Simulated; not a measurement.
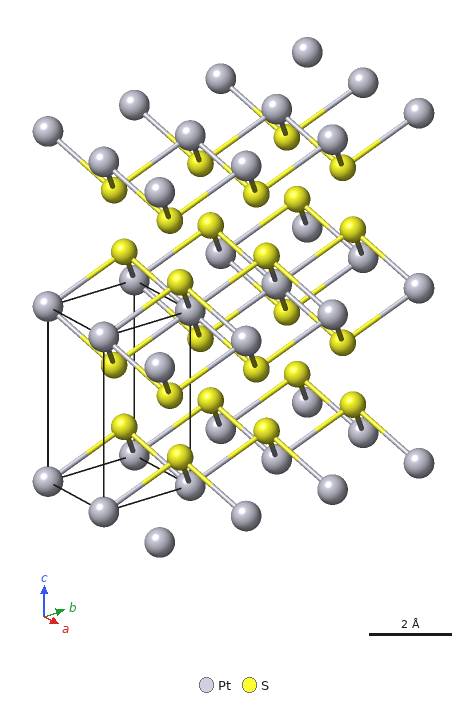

Fig. 1: The input geometry (ball-and-stick view of the cell of the calculation, repeated 2 × 3 × 2, seen slightly off an axis). Near neighbours in the crystal (not all of them lie inside the picture): Pt has 6 S at 2.37 Å; S has 3 Pt at 2.37 Å.

## Phonon calculation of PtS2

System: PtS2 (P-3m1, 3 atoms in the cell).
Method: DFT, r2SCAN, PAW with the program's default frozen-core files, scalar-relativistic; harmonic phonons by finite displacements, no spin polarisation.

The structure derives from an entry of the Crystallography Open Database. It belongs to a series of runs on one base structure; here: zone-centre phonons by PAW under 10 GPa.

### Input file
```yaml
crystal:
  lattice:
    - [3.53768481979, 0.0, 0.0]
    - [-1.76884240989, 3.06372492452, 0.0]
    - [0.0, 0.0, 4.43838471358]
  atoms:
    - { symbol: Pt, position: [0.0, 0.0, 0.0] }
    - { symbol: S, position: [0.333333333333, 0.666666666667, 0.269612400746] }
    - { symbol: S, position: [0.666666666667, 0.333333333333, 0.730387599254] }
kpoints:
  mp_grid: { grid: [8, 8, 6] }
scf:
  occupations: { method: fixed }
hamiltonian:
  xc: r2scan
  pseudopotentials: { kind: paw }
phonons:
  supercell: [1, 1, 1]
```

Machine: 1 thread of Arm Neoverse V1, 24 GiB of memory available, shared host.

Command:
```bash
dft run input.yaml --threads 1 --pin off --max-ram 3072MiB --backend cpu --events-out ev --progress --plain --runs-dir out
```

### Output
```
Engine: dft, aarch64-unknown-linux-gnu
Pseudopotentials: kind: paw
Pseudopotential: Pt, paw, valence charge 18, recommended cutoff 500 eV (meta_gga), Pt.paw
Pseudopotential: S, paw, valence charge 6, recommended cutoff 500 eV (meta_gga), S.paw
Functional definition: r2SCAN
  parameter k0 = 0.174
  parameter k1 = 0.065
  parameter a1 = 4.9479
  exchange = r2scan_x(k0 = k0, k1 = k1, a1 = a1)
  correlation = r2scan_c
Crystal: 3 atoms, lattice volume = 48.105 Å³
Basis set: ecut = 500 eV, 1229 PW (Γ), exchange–correlation on 135×135×180 points (125 copies of the dense FFT grid, shifted against one another)
Bands: 19, of which v1, the nominal top of the filled ones, is band 15 counted from 1 (14 counted from 0)
Symmetry: 12 space group operations
k-points: 50 of 384
Non-local potential: Pt, projectors of the file, l = 0: 3, l = 1: 2, l = 2: 2, l = 3: 1
Non-local potential: S, projectors of the file, l = 0: 2, l = 1: 2, l = 2: 2
PAW form: soft (Blöchl's): semilocal exchange-correlation on the pseudo side does not see the compensation charge
PAW frozen core: Pt, regenerated for the run's functional (the file was generated under x = pbe(κ = 0.804, μ = 0.2195149727645171), c = pbe(β = 0.06672455060314922))
PAW frozen core: S, regenerated for the run's functional (the file was generated under x = pbe(κ = 0.804, μ = 0.2195149727645171), c = pbe(β = 0.06672455060314922))
PAW one-centre angular grid: Pt, 590 points (default); XC on 160 Gauss nodes
PAW one-centre angular grid: S, 302 points (default); XC on 160 Gauss nodes
Initial density: superposition of atomic densities (neutral atoms: chi_scale 0, normalization atom), corrected by the library's trained network
Initial wavefunctions: pseudopotential atomic-orbital guess
Functional: x = r2scan, c = r2scan; τ floored in thin density (d = 2e-4 eV/Å³)
SCF iter   1: F=—  HF=-14349.471636 eV  |F-HF|=—  |Δ(HF+E_count)|=         —  Δρ=9.19e-3  dr2=3.22e-2  dr2_τ=8.18e-2  ethr=1.77e-3  ⟨swp⟩=5.0  Hψ=4207  notcnv=0  defer=100
preconditioner: auto → Resta (q_TF=auto, 2.522 Å⁻¹)  ε∞=6.6  [insulator: Δε(μ)=0.012 eV  Ē_g=10.574 eV  n_scr=20 (ndim 8)  ℏωp=25.1 eV  f_vac=0.000  ε∞_Penn≈6.6]
SCF iter   2: F=—  HF=-14349.512911 eV  |F-HF|=—  |Δ(HF+E_count)|=   4.13e-2  Δρ=5.60e-3  dr2=4.98e-3  dr2_τ=1.81e-3  ethr=1.07e-4  ⟨swp⟩=2.1  Hψ=1914  notcnv=0  defer=100
SCF iter   3: F=—  HF=-14349.513864 eV  |F-HF|=—  |Δ(HF+E_count)|=   9.53e-4  Δρ=3.04e-3  dr2=1.44e-3  dr2_τ=9.66e-5  ethr=1.66e-5  ⟨swp⟩=2.0  Hψ=1050  notcnv=0  defer=100
SCF iter   4: F=—  HF=-14349.514310 eV  |F-HF|=—  |Δ(HF+E_count)|=   4.45e-4  Δρ=2.40e-4  dr2=2.05e-5  dr2_τ=1.80e-6  ethr=4.79e-6  ⟨swp⟩=3.0  Hψ=1600  notcnv=0  defer=100
SCF iter   5: F=—  HF=-14349.514312 eV  |F-HF|=—  |Δ(HF+E_count)|=   2.15e-6  Δρ=5.46e-5  dr2=1.43e-6  dr2_τ=8.82e-8  ethr=6.83e-8  ⟨swp⟩=2.6  Hψ=1672  notcnv=0  defer=9
SCF iter   6: F=—  HF=-14349.514315 eV  |F-HF|=—  |Δ(HF+E_count)|=   3.82e-6  Δρ=9.18e-6  dr2=2.70e-8  dr2_τ=2.66e-9  ethr=4.76e-9  ⟨swp⟩=2.0  Hψ=1495  notcnv=0
SCF iter   7: F=—  HF=-14349.514316 eV  |F-HF|=—  |Δ(HF+E_count)|=   2.30e-8  Δρ=1.69e-6  dr2=1.24e-9  dr2_τ=1.90e-10  ethr=8.99e-11  ⟨swp⟩=2.0  Hψ=1500  notcnv=0
SCF iter   8: F=-14349.514316 eV  HF=-14349.514316 eV  |F-HF|=1.82e-12  |Δ(HF+E_count)|=  5.84e-10  Δρ=2.51e-7  dr2=2.36e-11  dr2_τ=1.39e-12  ethr=1.00e-12  ⟨swp⟩=4.5  Hψ=5102  notcnv=0
SCF 1 converged in 8 iterations: F = -14349.514316 eV  dr2 = 2.36e-11
  greatest PAW one-centre occupation: 1.000 electrons in one spin orbital (limit 2), on the Pt atom at site 0 (counted from 0), in its partial waves of l = 0
Initial density: handed on by an earlier stage of this run
Initial wavefunctions: those handed on with the density
iter 1 solved again at ethr=1.00e-12 eV; its pass at ethr=3.10e-3 eV (dr2=2.43e-11 eV) is discarded
SCF iter   1: F=—  HF=-14349.514316 eV  |F-HF|=—  |Δ(HF+E_count)|=         —  Δρ=2.51e-7  dr2=2.36e-11  dr2_τ=1.39e-12  ethr=1.00e-12  ⟨swp⟩=2.0  Hψ=4554  notcnv=0
preconditioner: auto → Resta (q_TF=auto, 2.522 Å⁻¹)  ε∞=6.7  [insulator: Δε(μ)=0.065 eV  Ē_g=10.555 eV  n_scr=20 (ndim 8)  ℏωp=25.1 eV  f_vac=0.000  ε∞_Penn≈6.7]
SCF iter   2: F=-14349.514316 eV  HF=-14349.514316 eV  |F-HF|=1.27e-11  |Δ(HF+E_count)|=  1.82e-12  Δρ=1.56e-7  dr2=9.59e-12  dr2_τ=3.37e-13  ethr=1.00e-12  ⟨swp⟩=3.0  Hψ=2649  notcnv=0
SCF 2 converged in 2 iterations: F = -14349.514316 eV  dr2 = 9.59e-12
Symmetry: 2 space group operations
k-points: 114 of 384 (time reversal used)
iter 1 solved again at ethr=1.16e-8 eV; its pass at ethr=3.10e-3 eV (dr2=3.47e-6 eV) is discarded
SCF iter   1: F=—  HF=-14349.514252 eV  |F-HF|=—  |Δ(HF+E_count)|=         —  Δρ=1.43e-4  dr2=5.15e-6  dr2_τ=9.61e-7  ethr=1.16e-8  ⟨swp⟩=3.0  Hψ=12392  notcnv=0  defer=200
SCF iter   2: F=—  HF=-14349.514255 eV  |F-HF|=—  |Δ(HF+E_count)|=   3.22e-6  Δρ=8.22e-5  dr2=1.65e-6  dr2_τ=1.57e-7  ethr=1.16e-8  ⟨swp⟩=2.7  Hψ=3391  notcnv=0  defer=114
SCF iter   3: F=—  HF=-14349.514255 eV  |F-HF|=—  |Δ(HF+E_count)|=   3.57e-7  Δρ=8.83e-6  dr2=3.15e-8  dr2_τ=3.04e-9  ethr=5.50e-9  ⟨swp⟩=2.4  Hψ=3598  notcnv=0  defer=29
SCF iter   4: F=—  HF=-14349.514255 eV  |F-HF|=—  |Δ(HF+E_count)|=   8.60e-9  Δρ=2.78e-6  dr2=2.83e-9  dr2_τ=3.62e-10  ethr=1.05e-10  ⟨swp⟩=2.5  Hψ=3467  notcnv=0  defer=29
SCF iter   5: F=—  HF=-14349.514255 eV  |F-HF|=—  |Δ(HF+E_count)|=   2.01e-9  Δρ=9.63e-7  dr2=4.81e-10  dr2_τ=8.36e-11  ethr=9.45e-12  ⟨swp⟩=2.0  Hψ=3259  notcnv=0  defer=29
SCF iter   6: F=—  HF=-14349.514255 eV  |F-HF|=—  |Δ(HF+E_count)|=  9.82e-11  Δρ=4.71e-7  dr2=1.51e-10  dr2_τ=2.80e-11  ethr=1.60e-12  ⟨swp⟩=2.0  Hψ=3169  notcnv=0  defer=29
SCF iter   7: F=-14349.514255 eV  HF=-14349.514255 eV  |F-HF|=7.28e-12  |Δ(HF+E_count)|=  1.64e-11  Δρ=9.73e-8  dr2=4.70e-12  dr2_τ=5.67e-13  ethr=1.00e-12  ⟨swp⟩=4.6  Hψ=10312  notcnv=0
SCF 3 converged in 7 iterations: F = -14349.514255 eV  dr2 = 4.70e-12
iter 1 solved again at ethr=1.90e-8 eV; its pass at ethr=3.10e-3 eV (dr2=5.71e-6 eV) is discarded
SCF iter   1: F=—  HF=-14349.514277 eV  |F-HF|=—  |Δ(HF+E_count)|=         —  Δρ=1.29e-4  dr2=6.25e-6  dr2_τ=5.87e-7  ethr=1.90e-8  ⟨swp⟩=3.1  Hψ=10814  notcnv=0  defer=228
preconditioner: auto → Resta (q_TF=auto, 2.522 Å⁻¹)  ε∞=6.7  [insulator: Δε(μ)=0.057 eV  Ē_g=10.553 eV  n_scr=20 (ndim 8)  ℏωp=25.1 eV  f_vac=0.000  ε∞_Penn≈6.7]
SCF iter   2: F=—  HF=-14349.514278 eV  |F-HF|=—  |Δ(HF+E_count)|=   5.19e-7  Δρ=6.65e-5  dr2=1.01e-6  dr2_τ=2.15e-7  ethr=1.90e-8  ⟨swp⟩=2.6  Hψ=3078  notcnv=0  defer=114
SCF iter   3: F=—  HF=-14349.514279 eV  |F-HF|=—  |Δ(HF+E_count)|=   1.55e-6  Δρ=2.65e-5  dr2=1.99e-7  dr2_τ=3.08e-8  ethr=3.38e-9  ⟨swp⟩=2.0  Hψ=3245  notcnv=0  defer=28
SCF iter   4: F=—  HF=-14349.514279 eV  |F-HF|=—  |Δ(HF+E_count)|=   3.40e-8  Δρ=3.89e-6  dr2=4.95e-9  dr2_τ=1.55e-10  ethr=6.63e-10  ⟨swp⟩=2.8  Hψ=3436  notcnv=0  defer=28
SCF iter   5: F=—  HF=-14349.514279 eV  |F-HF|=—  |Δ(HF+E_count)|=   2.32e-9  Δρ=6.27e-7  dr2=1.71e-10  dr2_τ=1.06e-11  ethr=1.65e-11  ⟨swp⟩=2.5  Hψ=3605  notcnv=0  defer=28
SCF iter   6: F=—  HF=-14349.514279 eV  |F-HF|=—  |Δ(HF+E_count)|=  9.28e-11  Δρ=1.50e-7  dr2=1.68e-11  dr2_τ=1.47e-12  ethr=1.00e-12  ⟨swp⟩=2.3  Hψ=3399  notcnv=0  defer=28
SCF iter   7: F=-14349.514279 eV  HF=-14349.514279 eV  |F-HF|=7.28e-12  |Δ(HF+E_count)|=  1.82e-12  Δρ=5.84e-8  dr2=2.42e-12  dr2_τ=3.52e-13  ethr=1.00e-12  ⟨swp⟩=5.3  Hψ=9041  notcnv=0
SCF 4 converged in 7 iterations: F = -14349.514279 eV  dr2 = 2.42e-12
iter 1 solved again at ethr=3.44e-12 eV; its pass at ethr=3.10e-3 eV (dr2=1.03e-9 eV) is discarded
SCF iter   1: F=—  HF=-14349.514279 eV  |F-HF|=—  |Δ(HF+E_count)|=         —  Δρ=2.07e-6  dr2=9.62e-10  dr2_τ=2.36e-9  ethr=3.44e-12  ⟨swp⟩=3.5  Hψ=11516  notcnv=0  defer=114
preconditioner: auto → Resta (q_TF=auto, 2.522 Å⁻¹)  ε∞=6.7  [insulator: Δε(μ)=0.066 eV  Ē_g=10.557 eV  n_scr=20 (ndim 8)  ℏωp=25.1 eV  f_vac=0.000  ε∞_Penn≈6.7]
SCF iter   2: F=—  HF=-14349.514279 eV  |F-HF|=—  |Δ(HF+E_count)|=  6.57e-10  Δρ=1.17e-6  dr2=2.58e-10  dr2_τ=1.18e-11  ethr=3.21e-12  ⟨swp⟩=2.4  Hψ=3330  notcnv=0  defer=114
SCF iter   3: F=—  HF=-14349.514279 eV  |F-HF|=—  |Δ(HF+E_count)|=  9.09e-11  Δρ=2.15e-7  dr2=1.71e-11  dr2_τ=3.08e-12  ethr=1.00e-12  ⟨swp⟩=2.3  Hψ=3316  notcnv=0  defer=114
SCF iter   4: F=-14349.514279 eV  HF=-14349.514279 eV  |F-HF|=3.64e-12  |Δ(HF+E_count)|=  9.09e-12  Δρ=5.43e-8  dr2=1.49e-12  dr2_τ=7.90e-14  ethr=1.00e-12  ⟨swp⟩=5.1  Hψ=9017  notcnv=0
SCF 5 converged in 4 iterations: F = -14349.514279 eV  dr2 = 1.49e-12
SCF converged after 2 iterations
Free energy (F): -14349.514316 eV
Harris-Foulkes:  -14349.514316 eV  (|F-HF|=1.27e-11)
Internal energy: -14349.514316 eV  (E = F + TS)
E sigma→0 (E₀):  -14349.514316 eV
Fermi energy:    14.076807 eV
--- Per-component energies (eV) ---
  E_band       = -275.341220
  E_kinetic    = 854.329374
  E_local      = -2610.974660  (includes V_loc(G=0)·N_el)
  E_nonlocal   = 257.003514
  E_hartree    = 1015.176686
  E_xc         = -435.469884
  E_vxc        = -529.296031  (∫ρ·V_xc dr)
  E_paw        = -10698.166564  (= ΣΔE_a)
  E_vpaw       = -307.181388  (= ΣTr[D̂ρ^β])
  E_aug_tail   = 0.000149  (compensation charges beyond the density's cutoff)
  E_vtau       = 30.424378  (kinetic-family band-sum trace: ∫τ·v_τ [+ j·A + Jᵃ·Aᵃ] dr)
  E_ewald      = -2730.961901
  E_core_change = -0.451028  (= ΣΔE_core)
  E_smearing   = -0.000000  (= −TS)
  E_closure    = 0.000000  (closes the sum)
  Σ components = -14349.514316   (vs F -14349.514316, Δ=0.00e0)
--- Forces (eV/Å), atoms counted from 1 ---
  atom   1  Pt    -0.00000000    -0.00000000     0.00000000
  atom   2  S      0.00000000    -0.00000000    -0.00015586
  atom   3  S     -0.00000000     0.00000000     0.00015586
  max |Σ_I F_I| component: 2.31e-18 eV/Å
--- Band table (eV; the first three rows and the last of 50) ---
  k-point 0: bands = ["-88.4716", "-42.1002", "-42.1002", "-41.9909", "-3.5208", "0.7047", "5.2634", "5.9978", "5.9978", "9.0519", "9.0519", "10.9679", "11.9948", "11.9948", "14.0768", "14.7443", "14.7443", "17.2886", "19.7476"]
  k-point 1: bands = ["-88.4716", "-42.1002", "-42.1002", "-41.9910", "-3.3499", "0.1883", "5.8648", "6.0263", "6.0263", "9.0220", "9.0220", "10.8996", "11.7569", "11.7569", "13.5230", "15.1410", "15.1410", "17.6943", "20.2826"]
  k-point 2: bands = ["-88.4716", "-42.1002", "-42.1002", "-41.9912", "-2.8642", "-0.8256", "6.0848", "6.0848", "7.0832", "8.9703", "8.9703", "10.5720", "11.3596", "11.3596", "12.5899", "15.9432", "15.9432", "18.7621", "21.0254"]
  k-point 49: bands = ["-88.4710", "-42.1214", "-42.1146", "-41.9875", "-1.0180", "-0.6882", "5.6019", "6.0382", "7.2821", "7.8478", "8.8401", "9.1454", "9.5622", "10.7890", "10.9020", "15.9845", "16.3149", "20.8498", "20.8992"]
--- Phonons: 3 displaced members + reference (amplitude 0.0025 Å, Σ member SCF iterations 18) ---
  symmetry images taken by strict's conditions (phonons.symmetry_images: auto; settled by no image being taken that strict refuses)
  ASR residual: 3.602e-4 → 0.000e0 eV/Å²; symmetrization residual: 1.576e-4 eV/Å²
  largest component of a force at the reference: 1.6e-4 eV/Å
  ASR residual per site (eV/Å²): 3.60e-4 2.02e-4 2.02e-4
  Γ frequencies (cm⁻¹): 0.00 0.00 0.00 322.05 322.05 324.88 324.88 339.69 371.79
  density of states and harmonic sums: on the 20×20×14 q-mesh, interpolated from the force constants of a 1×1×1 supercell (no non-analytic term)
  largest difference from the sums on the solved wave vectors: F 4.62e-1 eV, S 7.21e-4 and C_V 2.58e-4 eV/K
  zero-point energy: 0.143490 eV/cell   skipped modes (ω ≤ 0): 3   left out of the sums: 5.95e-5 of the cell's modes: C_V's classical limit lies that fraction below 3 k_B per atom; for a crystal, a wire or a layer, F and S can be off by more, and a phonons.interpolated_qmesh denser along its periods is the remedy for the sampling
```

### Key numbers

```json
{"quantity": "outcome", "value": "converged"}
{"quantity": "space group (tolerance 0.01 Å)", "value": "P-3m1 (164)"}
{"quantity": "electrons treated", "value": "30"}
{"quantity": "free energy", "value": "−14349.5143 eV"}
{"quantity": "Fermi energy", "value": "14.077 eV"}
{"quantity": "largest force (length of the vector)", "value": "under 0.001 eV/Å"}
{"quantity": "wall time", "value": "67 s"}
{"quantity": "peak memory", "value": "0.65 GiB"}
```

### Notes

Warnings of the run: filled and empty bands overlap. Spin–orbit coupling is left out, which matters for Pt.
